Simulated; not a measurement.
# Magnetic order of CuF₂ against temperature

CuF₂ in the monoclinic space group P2₁/c; a = 3.320 Å, b = 4.540 Å, c = 5.343 Å and β = 121.4°. Exchange couplings were computed with PBEsol+U (a plane-wave cutoff of 420 eV and 4 × 6 × 6 k-points for the magnetic cell of 12 atoms), with U = 6 eV on Cu d, in the antiferromagnetic state. A classical Heisenberg model with these couplings (pairs out to 7.0 Å, 576 spins in a periodic cell) was then sampled by Monte Carlo. The order parameter is 1 when all spins follow the pattern of the state that the couplings come from.

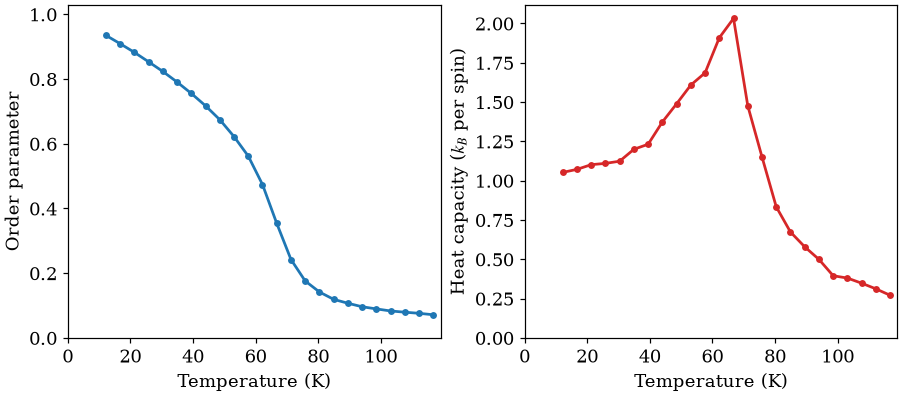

## Questions

1. Read the transition temperature off the plots.
2. Mean-field theory with the same couplings gives 102 K. How far is that from the simulation, and why?

## Answers

1. The heat capacity is highest at 67 K, and the order parameter falls through one half at 61 K.
2. It lies 52 % above the peak. Mean-field theory leaves out fluctuations; the small cell also moves the peak down by a few per cent.

The heat capacity tends to about 1 k_B per spin at low temperature, as it must for classical spins; real, quantum spins freeze out and it goes to zero. The measured Néel temperature is about 72 K (arXiv:1106.1349); whether that order has the same pattern isn't checked here.

Measured cost: 19 min on 4 threads of Arm Neoverse V2, shared host (SCF, exchange couplings and bands, from a saved state, PBEsol+U, spin-polarised, CuF2, 12 atoms, k-mesh 4×6×6, cutoff 420 eV). The earlier runs whose files it reads are not counted.
